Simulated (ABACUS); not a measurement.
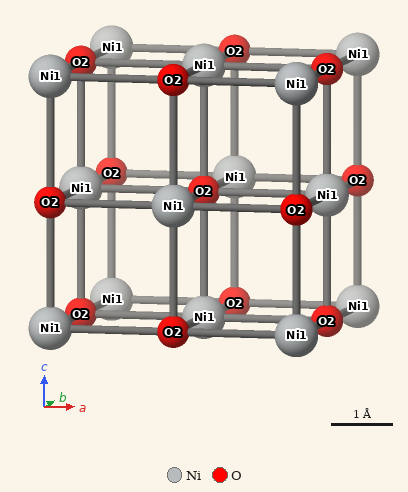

**Figure 1.** The structure as given in the input (ball-and-stick view of the cell 4 times as large as that of the calculation, set on its symmetry axes, seen slightly off an axis; atoms are numbered from 1 in the order of the input). Near neighbours in the crystal (not all of them lie inside the picture): Ni has 6 O at 2.09 Å; O has 6 Ni at 2.09 Å.

Band-structure run of NiO (part 1 of 2)

The run: band-structure run of NiO (Fm-3m, 2 atoms in the cell). Method and program: Kohn-Sham DFT of a periodic cell, BLYP, PseudoDojo NC SR 0.5 PBE standard, spin-polarised (ABACUS 3.10.1).

The structure derives from an entry of the Crystallography Open Database. It belongs to a series of runs on one base structure; here: bands on the converged density.

**Input**
```
INPUT_PARAMETERS
suffix              NiO
calculation         nscf
basis_type          lcao
pseudo_dir          ./
orbital_dir         ./
symmetry            -1
dft_functional      GGA_X_B88+GGA_C_LYP
ecutwfc             100.0
pseudo_rcut         10
nspin               2
nbands              23
ks_solver           genelpa
smearing_method     fd
smearing_sigma      0.00367493
scf_thr             1e-07
scf_nmax            100
mixing_type         broyden
mixing_beta         0.4
init_chg            file
out_band            1
```

**File STRU**
```
ATOMIC_SPECIES
Ni 58.6934 Ni.upf
O 15.9990 O.upf

NUMERICAL_ORBITAL
Ni_confined-atom_7au_3s2p2d1f.orb
O_confined-atom_6au_2s2p1d.orb

LATTICE_CONSTANT
1.8897261246

LATTICE_VECTORS
0.0000000000 2.0859016414 2.0859016414
2.0859016414 0.0000000000 2.0859016414
2.0859016414 2.0859016414 0.0000000000

ATOMIC_POSITIONS
Direct

Ni
0.0
1
0.0000000000 0.0000000000 0.0000000000 1 1 1 mag 1

O
0.0
1
0.5000000000 0.5000000000 0.5000000000 1 1 1 mag 0
```

**File KPT**
```
K_POINTS
12
Line
0.00000000 0.00000000 0.00000000 10 // G
0.50000000 0.00000000 0.50000000 10 // X
0.50000000 0.25000000 0.75000000 10 // W
0.37500000 0.37500000 0.75000000 10 // K
0.00000000 0.00000000 0.00000000 10 // G
0.50000000 0.50000000 0.50000000 10 // L
0.62500000 0.25000000 0.62500000 10 // U
0.50000000 0.25000000 0.75000000 10 // W
0.50000000 0.50000000 0.50000000 10 // L
0.37500000 0.37500000 0.75000000 1 // K
0.62500000 0.25000000 0.62500000 10 // U
0.50000000 0.00000000 0.50000000 1 // X
```

Launch command:
```bash
OMP_NUM_THREADS=1 mpirun -np 4 abacus > log
```

**The program's output**
```
ABACUS v3.10.1

               Atomic-orbital Based Ab-initio Computation at UStc

 ------------------------------------------------------------------------------------

 READING GENERAL INFORMATION
                           global_out_dir = OUT.NiO/
                           global_in_card = INPUT
                               pseudo_dir = ./
                              orbital_dir = ./
                                    DSIZE = 4
                                    GSIZE = 1

 READING UNITCELL INFORMATION
                                    ntype = 2
                  lattice constant (Bohr) = 1.88973
              lattice constant (Angstrom) = 1

 READING ATOM TYPE 1
                               atom label = Ni
                      L=0, number of zeta = 3
                      L=1, number of zeta = 2
                      L=2, number of zeta = 2
                      L=3, number of zeta = 1
             number of atom for this type = 1
               magnetization of element 1 = 1

 READING ATOM TYPE 2
                               atom label = O
                      L=0, number of zeta = 2
                      L=1, number of zeta = 2
                      L=2, number of zeta = 1
             number of atom for this type = 1
               magnetization of element 2 = 0

                        TOTAL ATOM NUMBER = 2
DIRECT COORDINATES
    atom                   x                   y                   z     mag                  vx                  vy                  vz
taud_Ni1            0.0000000000        0.0000000000        0.0000000000  1.0000        0.0000000000        0.0000000000        0.0000000000
taud_O1            0.5000000000        0.5000000000        0.5000000000  0.0000        0.0000000000        0.0000000000        0.0000000000

                          Volume (Bohr^3) = 122.492
                             Volume (A^3) = 18.1514

 Lattice vectors: (Cartesian coordinate: in unit of a_0)
                   +0             +2.0859             +2.0859
              +2.0859                  +0             +2.0859
              +2.0859             +2.0859                  +0
 Reciprocal vectors: (Cartesian coordinate: in unit of 2 pi/a_0)
            -0.239704           +0.239704           +0.239704
            +0.239704           -0.239704           +0.239704
            +0.239704           +0.239704           -0.239704
 The esolver type has been set to : ksdft_lcao

                PAO radial cut off (Bohr) = 10

 Read in pseudopotential file is Ni.upf
                     pseudopotential type = NC
          exchange-correlation functional = PBE
                 nonlocal core correction = 1
                        valence electrons = 18
                                     lmax = 2
                           number of zeta = 4
                     number of projectors = 6
                           L of projector = 0
                           L of projector = 0
                           L of projector = 1
                           L of projector = 1
                           L of projector = 2
                           L of projector = 2
 XC functional updated to : GGA_X_B88+GGA_C_LYP
          exchange-correlation functional = GGA_X_B88+GGA_C_LYP
                PAO radial cut off (Bohr) = 10

 Read in pseudopotential file is O.upf
                     pseudopotential type = NC
          exchange-correlation functional = PBE
                 nonlocal core correction = 1
                        valence electrons = 6
                                     lmax = 2
                           number of zeta = 2
                     number of projectors = 5
                           L of projector = 0
                           L of projector = 0
                           L of projector = 1
                           L of projector = 1
                           L of projector = 2
 XC functional updated to : GGA_X_B88+GGA_C_LYP
          exchange-correlation functional = GGA_X_B88+GGA_C_LYP
     initial pseudo atomic orbital number = 14
 The readin total magnetization is 1

 SETUP THE ELECTRONS NUMBER
            electron number of element Ni = 18
      total electron number of element Ni = 18
             electron number of element O = 6
       total electron number of element O = 6
            AUTOSET number of electrons:  = 24
                           occupied bands = 12
                                   NLOCAL = 39
                                   NBANDS = 23
                                   NBANDS = 23
                                   NLOCAL = 39

%%%%%%%%%%%%%%%%%%%%%%%%%%%%%%%%%%%%%%%%%%%%%%%%%%%%%%%%%%%%%%%%%%%%%%%%%%%%%%%%%%%%%%%%%%%%%%%%%%%%%%%%%%
 Warning: the number of valence electrons in pseudopotential > 10 for Ni: [Ar] 3d8 4s2
 Pseudopotentials with additional electrons can yield (more) accurate outcomes, but may be less efficient.
 If you're confident that your chosen pseudopotential is appropriate, you can safely ignore this warning.
%%%%%%%%%%%%%%%%%%%%%%%%%%%%%%%%%%%%%%%%%%%%%%%%%%%%%%%%%%%%%%%%%%%%%%%%%%%%%%%%%%%%%%%%%%%%%%%%%%%%%%%%%%

 SETUP THE PLANE WAVE BASIS
 energy cutoff for charge/potential (unit:Ry) = 400
            fft grid for charge/potential = [ 36, 36, 36 ]
                        fft grid division = [ 3, 3, 3 ]
        big fft grid for charge/potential = [ 12, 12, 12 ]
                                     nbxx = 432
                                     nrxx = 11664

 SETUP PLANE WAVES FOR CHARGE/POTENTIAL
                    number of plane waves = 16529
                         number of sticks = 847

 PARALLEL PW FOR CHARGE/POTENTIAL
     PROC   COLUMNS(POT)             PW
        1            212           4133
        2            212           4134
        3            211           4129
        4            212           4133
 --------------- sum -------------------
        4            847          16529
                            number of |g| = 211
                                  max |g| = 36.0838
                                  min |g| = 0.172375

----------- Double Check Mixing Parameters Begin ------------
mixing_type: broyden
mixing_beta: 0.4
mixing_gg0: 1
mixing_gg0_min: 0.1
mixing_beta_mag: 1.6
mixing_gg0_mag: 0
mixing_ndim: 8
----------- Double Check Mixing Parameters End ------------

 SETUP K-POINTS
                                    nspin = 2
                                   nkstot = 102
K-POINTS DIRECT COORDINATES
 KPOINTS    DIRECT_X    DIRECT_Y    DIRECT_Z  WEIGHT
       1  0.00000000  0.00000000  0.00000000  1.0000
       2  0.05000000  0.00000000  0.05000000  1.0000
       3  0.10000000  0.00000000  0.10000000  1.0000
       4  0.15000000  0.00000000  0.15000000  1.0000
       5  0.20000000  0.00000000  0.20000000  1.0000
       6  0.25000000  0.00000000  0.25000000  1.0000
       7  0.30000000  0.00000000  0.30000000  1.0000
       8  0.35000000  0.00000000  0.35000000  1.0000
       9  0.40000000  0.00000000  0.40000000  1.0000
      10  0.45000000  0.00000000  0.45000000  1.0000
      11  0.50000000  0.00000000  0.50000000  1.0000
      12  0.50000000  0.02500000  0.52500000  1.0000
      13  0.50000000  0.05000000  0.55000000  1.0000
      14  0.50000000  0.07500000  0.57500000  1.0000
      15  0.50000000  0.10000000  0.60000000  1.0000
      16  0.50000000  0.12500000  0.62500000  1.0000
      17  0.50000000  0.15000000  0.65000000  1.0000
      18  0.50000000  0.17500000  0.67500000  1.0000
      19  0.50000000  0.20000000  0.70000000  1.0000
      20  0.50000000  0.22500000  0.72500000  1.0000
      21  0.50000000  0.25000000  0.75000000  1.0000
      22  0.48750000  0.26250000  0.75000000  1.0000
      23  0.47500000  0.27500000  0.75000000  1.0000
      24  0.46250000  0.28750000  0.75000000  1.0000
      25  0.45000000  0.30000000  0.75000000  1.0000
      26  0.43750000  0.31250000  0.75000000  1.0000
      27  0.42500000  0.32500000  0.75000000  1.0000
      28  0.41250000  0.33750000  0.75000000  1.0000
      29  0.40000000  0.35000000  0.75000000  1.0000
      30  0.38750000  0.36250000  0.75000000  1.0000
[... 72 further k points ...]

           k-point number in this process = 102
       minimum distributed K point number = 102
                             nks(nspin=2) = 204
                          nkstot(nspin=2) = 204

[... K-POINTS CARTESIAN COORDINATES: 204 rows ...]

[... K-POINTS DIRECT COORDINATES: 204 rows ...]

 SETUP PLANE WAVES FOR WAVE FUNCTIONS
     energy cutoff for wavefunc (unit:Ry) = 100
              fft grid for wave functions = [ 36, 36, 36 ]
                    number of plane waves = 2685
                         number of sticks = 253

 PARALLEL PW FOR WAVE FUNCTIONS
     PROC   COLUMNS(POT)             PW
        1             63            671
        2             63            671
        3             64            673
        4             63            670
 --------------- sum -------------------
        4            253           2685

 SET NONLOCAL PSEUDOPOTENTIAL PROJECTORS
 SET NONLOCAL PSEUDOPOTENTIAL PROJECTORS
 max number of nonlocal projetors among all species is 6

 -------------------------------------------
 NONSELF-CONSISTENT
 -------------------------------------------

 SETUP SEARCHING RADIUS FOR PROGRAM TO SEARCH ADJACENT ATOMS
                  longest orb rcut (Bohr) = 7
   longest nonlocal projector rcut (Bohr) = 1.7
                     search radius (Bohr) = 17.4
              searching radius is (Bohr)) = 17.4
         searching radius unit is (Bohr)) = 1.89
                         PeriodicBoundary = 1
                        Radius(unit:lat0) = 9.21
                                   glayer = [ 5, 5, 5 ]
                             glayer_minus = [ 4, 4, 4 ]
```
